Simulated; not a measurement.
# HfN₃H₆Cl: molecular dynamics

HfN₃H₆Cl, SMILES [NH2][Hf]([NH2])([NH2])[Cl], computed with UKS r2SCAN/def2-SVP.

The geometry comes from this level: PBE0-D4/def2-TZVP. Figures and captions count atoms from 1; the log counts them from 0 in places.

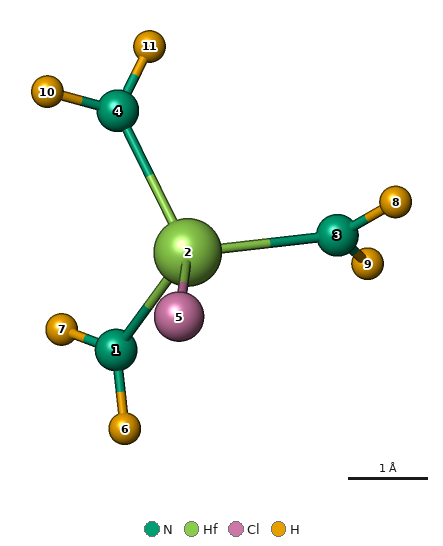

The starting structure (ball-and-stick view, seen at a tilt; atoms are numbered from 1 in the order of the input). Sticks mark near contacts.

**Summary**

- outcome: finished
- mean temperature over the second half: 466 K
- trajectory: 20 steps, 10 fs
- ensemble: nvt_langevin
- temperature in the input: 700 K
- time step: 0.5 fs
- potential energy (last step): −18392.4873 eV
- SCF solution under orbital rotations (last step): stable
- largest force (length of the vector) (last step): 3.036 eV/Å
- dipole moment (last step): 2.45 D
- hardware: 4 threads of Arm Neoverse V1, 23 GiB of memory available, shared host
- wall time: 2 min (CPU time 7.7 min)
- peak memory: 0.33 GiB

**Notes**

So short a trajectory is not equilibrated. The logged temperature at the start can lie below the typed one, since it is counted over all degrees of freedom. The mean temperature stays far from the 700 K of the thermostat over the second half: the run isn't equilibrated.

**The input**
```yaml
crystal:
  periodic: [false, false, false]
  atoms:
    - {symbol: N, position_ang: [-1.835732, 0.222117, -0.422701]}
    - {symbol: Hf, position_ang: [0.136256, 0.485499, -0.032866]}
    - {symbol: N, position_ang: [0.476545, -0.272782, 1.816156]}
    - {symbol: N, position_ang: [1.155486, -0.678116, -1.343170]}
    - {symbol: Cl, position_ang: [0.778477, 2.779952, -0.189115]}
    - {symbol: H, position_ang: [-2.580786, 0.795442, -0.049760]}
    - {symbol: H, position_ang: [-2.228818, -0.439495, -1.076246]}
    - {symbol: H, position_ang: [1.324096, -0.136367, 2.350891]}
    - {symbol: H, position_ang: [-0.190397, -0.775095, 2.383861]}
    - {symbol: H, position_ang: [1.315014, -0.451145, -2.315765]}
    - {symbol: H, position_ang: [1.649878, -1.530020, -1.121285]}
basis:
  gaussian: {orbitals: def2-SVP}
magnetization: {spin_polarized: true, initial_magnetization: 0}
hamiltonian: {xc: {name: r2SCAN}}
md: {timestep: 0.5 fs, n_steps: 20, ensemble: nvt_langevin, temperature: 700, initial_velocities: maxwell_boltzmann, friction: 0.01, seed: 615}
```

Launch command:
```bash
dft run in.yaml --threads 4 --pin off --events-out ev --progress --plain --max-ram 11315MiB
```

**What the program printed**
```
Functional definition: r2SCAN
  name "r2SCAN"
  cite "Furness, Kaplan, Ning, Perdew & Sun, J. Phys. Chem. Lett. 11, 8208 (2020) doi:10.1021/acs.jpclett.0c02405"
  cite "Furness, Kaplan, Ning, Perdew & Sun, J. Phys. Chem. Lett. 11, 9248 (2020) doi:10.1021/acs.jpclett.0c03077"
  parent r2scan
  parameter k0 = 0.174
  parameter k1 = 0.065
  parameter a1 = 4.9479
  exchange = r2scan_x(k0 = k0, k1 = k1, a1 = a1)
  correlation = r2scan_c
1373 factors; their error is unknown
mean field evaluation 1: about -18371.3706 eV, gradient 7.2e1 eV
mean field evaluation 2: about -18257.4404 eV, gradient 1.6e2 eV
mean field evaluation 4: about -18392.2982 eV, gradient 9.6e0 eV
mean field evaluation 8: about -18392.7379 eV, gradient 2.4e-1 eV
mean field evaluation 16: about -18392.7381 eV, gradient 6.3e-5 eV
mean field -18392.73806638 eV, -675.9206568940 hartree, gradient 6.3e-5 eV, S^2 0.000000; 0 other end points of the search recorded, 0 dependent functions left out
the calculation of the forces begins
reference -18392.73811340 eV, -675.9206586219 hartree; 28, 28 occupied and 94, 94 virtual orbitals, 1373 factors
md step     0: t =     0.00 fs  T =   636.4 K  F+E_penalty+E_count = -18392.73806638 eV  E_kin = 0.904820 eV  (31 SCF iters)
these checks for a lower state are left out or cut short: starts, cluster_reference, orbital_swaps, neighbouring_geometries, increment
1373 factors; their error is unknown
mean field -18392.68707300 eV, -675.9187829217 hartree, gradient 9.7e-6 eV, S^2 0.000000; 0 other end points of the search recorded, 0 dependent functions left out
[... from here on the field's lines of each further geometry are left out, up to the last ...]
md step     1: t =     0.50 fs  T =   591.9 K  F+E_penalty+E_count = -18392.68707300 eV  E_kin = 0.841662 eV  (33 SCF iters)
md step     2: t =     1.00 fs  T =   519.7 K  F+E_penalty+E_count = -18392.57504690 eV  E_kin = 0.738962 eV  (33 SCF iters)
md step     3: t =     1.50 fs  T =   411.5 K  F+E_penalty+E_count = -18392.44870671 eV  E_kin = 0.585126 eV  (33 SCF iters)
md step     4: t =     2.00 fs  T =   359.7 K  F+E_penalty+E_count = -18392.36770407 eV  E_kin = 0.511418 eV  (33 SCF iters)
md step     5: t =     2.50 fs  T =   377.7 K  F+E_penalty+E_count = -18392.36955462 eV  E_kin = 0.536988 eV  (34 SCF iters)
md step     6: t =     3.00 fs  T =   423.8 K  F+E_penalty+E_count = -18392.43308801 eV  E_kin = 0.602629 eV  (34 SCF iters)
md step     7: t =     3.50 fs  T =   448.0 K  F+E_penalty+E_count = -18392.50232008 eV  E_kin = 0.637018 eV  (34 SCF iters)
md step     8: t =     4.00 fs  T =   510.1 K  F+E_penalty+E_count = -18392.54092475 eV  E_kin = 0.725294 eV  (34 SCF iters)
md step     9: t =     4.50 fs  T =   525.5 K  F+E_penalty+E_count = -18392.53161834 eV  E_kin = 0.747227 eV  (33 SCF iters)
md step    10: t =     5.00 fs  T =   508.8 K  F+E_penalty+E_count = -18392.46802788 eV  E_kin = 0.723407 eV  (34 SCF iters)
md step    11: t =     5.50 fs  T =   459.1 K  F+E_penalty+E_count = -18392.36430937 eV  E_kin = 0.652825 eV  (33 SCF iters)
md step    12: t =     6.00 fs  T =   365.6 K  F+E_penalty+E_count = -18392.25452525 eV  E_kin = 0.519784 eV  (34 SCF iters)
md step    13: t =     6.50 fs  T =   314.2 K  F+E_penalty+E_count = -18392.17944711 eV  E_kin = 0.446690 eV  (35 SCF iters)
md step    14: t =     7.00 fs  T =   328.5 K  F+E_penalty+E_count = -18392.16072670 eV  E_kin = 0.467071 eV  (34 SCF iters)
md step    15: t =     7.50 fs  T =   364.8 K  F+E_penalty+E_count = -18392.21285221 eV  E_kin = 0.518634 eV  (35 SCF iters)
md step    16: t =     8.00 fs  T =   439.0 K  F+E_penalty+E_count = -18392.32222948 eV  E_kin = 0.624141 eV  (35 SCF iters)
md step    17: t =     8.50 fs  T =   539.7 K  F+E_penalty+E_count = -18392.44834674 eV  E_kin = 0.767427 eV  (35 SCF iters)
md step    18: t =     9.00 fs  T =   604.8 K  F+E_penalty+E_count = -18392.54240840 eV  E_kin = 0.859890 eV  (35 SCF iters)
md step    19: t =     9.50 fs  T =   618.1 K  F+E_penalty+E_count = -18392.55877122 eV  E_kin = 0.878855 eV  (36 SCF iters)
the calculation of the forces begins
reference -18392.48727864 eV, -675.9114406144 hartree; 28, 28 occupied and 94, 94 virtual orbitals, 1373 factors
1373 factors; their error is unknown
mean field evaluation 192: about -18392.4872 eV, gradient 2.0e-3 eV
mean field -18392.48723267 eV, -675.9114389249 hartree, gradient 1.1e-5 eV, S^2 0.000000; 1 other end points of the search recorded, 0 dependent functions left out
the calculation of the forces begins
reference -18392.48727864 eV, -675.9114406144 hartree; 28, 28 occupied and 94, 94 virtual orbitals, 1373 factors
md step    20: t =    10.00 fs  T =   588.4 K  F+E_penalty+E_count = -18392.48723267 eV  E_kin = 0.836671 eV  (35 SCF iters)
```

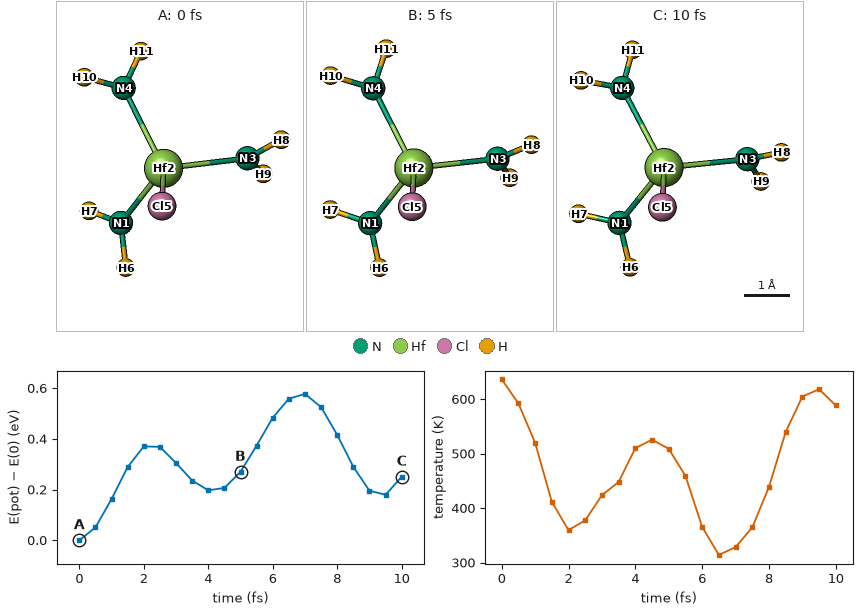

Frames of the molecular dynamics (ball-and-stick, seen at a tilt) above the curves, on which the letters mark them. The trajectory kept here has 21 frames over 10 fs. The temperature starts at 636 K, ranges from 314 to 636 K and averages 466 K over the second half. The potential energy ends 0.251 eV above its first value. After an unweighted best fit of the last frame on the first, the root-mean-square displacement is 0.18 Å, and H7 has moved furthest (0.36 Å).

```
Total energy: -18392.48727864 eV, -675.9114406144 hartree
Atom 0 at    -1.888752     0.164704    -0.396919 Å, force     1.686943     1.211172     2.215081 eV/Å
Atom 1 at     0.150519     0.481528    -0.030977 Å, force    -1.110517    -0.206504    -0.644694 eV/Å
Atom 2 at     0.505323    -0.257605     1.808670 Å, force    -1.537593    -0.539141     0.036566 eV/Å
Atom 3 at     1.087684    -0.704685    -1.391908 Å, force    -0.321608     0.343444     0.837984 eV/Å
Atom 4 at     0.737346     2.810959    -0.197187 Å, force     0.034795    -0.067212     0.002119 eV/Å
Atom 5 at    -2.621637     0.673505     0.126052 Å, force     0.270052    -0.391227    -0.571810 eV/Å
Atom 6 at    -2.187409    -0.142708    -1.280276 Å, force    -0.957789    -0.607645    -1.482977 eV/Å
Atom 7 at     1.224538     0.125265     2.387208 Å, force     0.682176     0.166733     0.812963 eV/Å
Atom 8 at    -0.264930    -0.661291     2.385834 Å, force     0.931809     0.289287    -0.376283 eV/Å
Atom 9 at     1.088887    -0.528284    -2.369249 Å, force    -0.134529     0.661799    -1.388278 eV/Å
Atom 10 at     1.553698    -1.586703    -1.334818 Å, force     0.456261    -0.860705     0.559330 eV/Å
Dipole moment:    -0.168813    -0.478287     0.044775 e Å
```

**Trajectory as extended XYZ (Å, eV, eV/Å), 9 of the 21 frames kept, from step=0 to step=20**
```
11
Properties=species:S:1:pos:R:3:forces:R:3 step=0 time_fs=0.0 energy=-18392.73807 temperature=636.4
N    -1.8357    0.2221   -0.4227    0.3770  -0.0205   0.0870
Hf    0.1363    0.4855   -0.0329    0.0177   0.0716  -0.0050
N     0.4765   -0.2728    1.8162   -0.0863   0.0753  -0.3674
N     1.1555   -0.6781   -1.3432   -0.2289   0.1591   0.2665
Cl    0.7785    2.7800   -0.1891    0.0610   0.2169  -0.0150
H    -2.5808    0.7954   -0.0498   -0.3275   0.2113   0.1270
H    -2.2288   -0.4395   -1.0762   -0.2244  -0.2475  -0.2549
H     1.3241   -0.1364    2.3509    0.3240   0.0372   0.2475
H    -0.1904   -0.7751    2.3839   -0.2271  -0.2090   0.2838
H     1.3150   -0.4511   -2.3158    0.0896   0.0589  -0.3951
H     1.6499   -1.5300   -1.1213    0.2249  -0.3532   0.0256
11
Properties=species:S:1:pos:R:3:forces:R:3 step=2 time_fs=1.0 energy=-18392.57505 temperature=519.7
N    -1.8415    0.2149   -0.4246    0.3954   1.3571   1.3872
Hf    0.1382    0.4851   -0.0325   -0.1794   0.0455  -0.0393
N     0.4828   -0.2691    1.8165   -2.1953  -0.8735  -0.1804
N     1.1497   -0.6783   -1.3484   -0.6317  -0.2116   2.4505
Cl    0.7730    2.7833   -0.1884    0.0620   0.1925  -0.0115
H    -2.5949    0.7960   -0.0163    0.3947  -0.4395  -0.3480
H    -2.2074   -0.4018   -1.1010   -0.7882  -0.9557  -1.0549
H     1.3096   -0.1009    2.3347    1.1063   0.1098   0.9605
H    -0.2331   -0.7865    2.3895    1.1196   0.6788  -0.5922
H     1.2958   -0.4798   -2.2811    0.3749   0.7486  -2.8724
H     1.6427   -1.5298   -1.1554    0.3417  -0.6519   0.3004
11
Properties=species:S:1:pos:R:3:forces:R:3 step=5 time_fs=2.5 energy=-18392.36956 temperature=377.7
N    -1.8499    0.2046   -0.4235    0.4376   1.8803   2.0798
Hf    0.1410    0.4849   -0.0316   -0.4188  -0.0024  -0.0870
N     0.4899   -0.2661    1.8174   -3.1435  -1.3542  -0.0090
N     1.1408   -0.6777   -1.3550   -0.4881  -0.7294   3.3672
Cl    0.7647    2.7881   -0.1872    0.0632   0.1669  -0.0061
H    -2.6062    0.7843    0.0236    0.7925  -0.8692  -0.7608
H    -2.1834   -0.3647   -1.1487   -1.0032  -1.0120  -1.2969
H     1.3077   -0.0505    2.3266    1.1384   0.0905   1.2210
H    -0.2721   -0.7898    2.3880    2.0476   1.1978  -1.0056
H     1.2768   -0.5107   -2.2785    0.3959   1.0842  -3.9867
H     1.6345   -1.5432   -1.1977    0.1784  -0.4526   0.4841
11
Properties=species:S:1:pos:R:3:forces:R:3 step=8 time_fs=4.0 energy=-18392.54093 temperature=510.1
N    -1.8592    0.1977   -0.4171    0.4135   0.5308   0.5124
Hf    0.1436    0.4849   -0.0310   -0.6262  -0.0351  -0.1467
N     0.4925   -0.2666    1.8176   -1.5962  -0.7049   0.3660
N     1.1303   -0.6786   -1.3580    0.5426  -0.9839  -0.1468
Cl    0.7576    2.7922   -0.1870    0.0671   0.1546  -0.0011
H    -2.5990    0.7609    0.0547    0.4145  -0.7031  -0.7484
H    -2.1784   -0.3461   -1.2215   -0.4089   0.2224   0.3082
H     1.3297    0.0016    2.3356   -0.2789  -0.3344   0.4844
H    -0.2798   -0.7718    2.3652    1.9051   0.9820  -0.6237
H     1.2623   -0.5214   -2.3504   -0.1521   0.4928  -0.4082
H     1.6299   -1.5715   -1.2284   -0.2804   0.3789   0.4039
11
Properties=species:S:1:pos:R:3:forces:R:3 step=10 time_fs=5.0 energy=-18392.46803 temperature=508.8
N    -1.8657    0.1940   -0.4117    0.6385  -0.4764  -0.8509
Hf    0.1452    0.4849   -0.0308   -0.7407  -0.0599  -0.2189
N     0.4921   -0.2678    1.8174    0.2541   0.2826   0.2051
N     1.1227   -0.6811   -1.3598    1.0596  -1.2000  -2.1053
Cl    0.7538    2.7952   -0.1879    0.0662   0.1388   0.0032
H    -2.5877    0.7429    0.0710   -0.0942  -0.3820  -0.5410
H    -2.1865   -0.3362   -1.2707   -0.0012   0.9494   1.5078
H     1.3422    0.0365    2.3509   -1.2278  -0.6753  -0.1008
H    -0.2628   -0.7458    2.3409    0.9840   0.3355   0.1403
H     1.2463   -0.5274   -2.4077   -0.3924   0.2068   1.6012
H     1.6294   -1.5899   -1.2495   -0.5460   0.8803   0.3593
11
Properties=species:S:1:pos:R:3:forces:R:3 step=12 time_fs=6.0 energy=-18392.25453 temperature=365.6
N    -1.8714    0.1892   -0.4061    1.1661  -1.2673  -1.9745
Hf    0.1469    0.4847   -0.0307   -0.8346  -0.0888  -0.3173
N     0.4914   -0.2692    1.8162    2.3194   1.4676  -0.3619
N     1.1148   -0.6849   -1.3628    1.2950  -1.3837  -3.0362
Cl    0.7504    2.7981   -0.1892    0.0629   0.1164   0.0069
H    -2.5740    0.7218    0.0820   -0.7674   0.0891  -0.1594
H    -2.1962   -0.3208   -1.3096    0.2556   1.3108   2.2907
H     1.3464    0.0666    2.3687   -1.8429  -0.9376  -0.5584
H    -0.2387   -0.7148    2.3191   -0.4823  -0.5940   1.2012
H     1.2253   -0.5354   -2.4463   -0.4654   0.1060   2.5470
H     1.6273   -1.6036   -1.2694   -0.7063   1.1815   0.3618
11
Properties=species:S:1:pos:R:3:forces:R:3 step=15 time_fs=7.5 energy=-18392.21285 temperature=364.8
N    -1.8786    0.1808   -0.4005    1.6637  -1.2784  -2.1664
Hf    0.1488    0.4840   -0.0305   -0.9419  -0.1355  -0.4709
N     0.4927   -0.2684    1.8139    3.6451   2.2578  -1.0543
N     1.1042   -0.6917   -1.3719    0.9762  -1.0518  -2.8553
Cl    0.7458    2.8032   -0.1920    0.0527   0.0569   0.0098
H    -2.5735    0.6946    0.0996   -1.0798   0.3394   0.0654
H    -2.1971   -0.2724   -1.3319    0.2178   1.1148   2.2867
H     1.3230    0.0981    2.3863   -1.7700  -0.9668  -0.6966
H    -0.2187   -0.6783    2.3140   -1.8768  -1.3653   2.0992
H     1.1810   -0.5436   -2.4502   -0.3732   0.1644   2.3281
H     1.6085   -1.6049   -1.2978   -0.5138   0.8645   0.4543
11
Properties=species:S:1:pos:R:3:forces:R:3 step=18 time_fs=9.0 energy=-18392.54241 temperature=604.8
N    -1.8858    0.1714   -0.3980    1.5506   0.1133  -0.0751
Hf    0.1500    0.4828   -0.0305   -1.0556  -0.1869  -0.5892
N     0.4991   -0.2632    1.8113    0.9575   0.8164  -0.4639
N     1.0939   -0.6994   -1.3839    0.1863  -0.1779  -1.1315
Cl    0.7409    2.8079   -0.1950    0.0424  -0.0154   0.0070
H    -2.6023    0.6816    0.1167   -0.2812  -0.1169  -0.3487
H    -2.1889   -0.1978   -1.3089   -0.3265   0.2036   0.6018
H     1.2648    0.1150    2.3889   -0.4735  -0.4182   0.0320
H    -0.2425   -0.6628    2.3468   -0.4471  -0.4755   0.8515
H     1.1269   -0.5392   -2.4078   -0.2044   0.3886   0.5606
H     1.5776   -1.5925   -1.3231    0.0515  -0.1311   0.5557
11
Properties=species:S:1:pos:R:3:forces:R:3 step=20 time_fs=10.0 energy=-18392.48723 temperature=588.4
N    -1.8888    0.1647   -0.3969    1.6869   1.2112   2.2151
Hf    0.1505    0.4815   -0.0310   -1.1105  -0.2065  -0.6447
N     0.5053   -0.2576    1.8087   -1.5376  -0.5391   0.0366
N     1.0877   -0.7047   -1.3919   -0.3216   0.3434   0.8380
Cl    0.7373    2.8110   -0.1972    0.0348  -0.0672   0.0021
H    -2.6216    0.6735    0.1261    0.2701  -0.3912  -0.5718
H    -2.1874   -0.1427   -1.2803   -0.9578  -0.6076  -1.4830
H     1.2245    0.1253    2.3872    0.6822   0.1667   0.8130
H    -0.2649   -0.6613    2.3858    0.9318   0.2893  -0.3763
H     1.0889   -0.5283   -2.3692   -0.1345   0.6618  -1.3883
H     1.5537   -1.5867   -1.3348    0.4563  -0.8607   0.5593
```
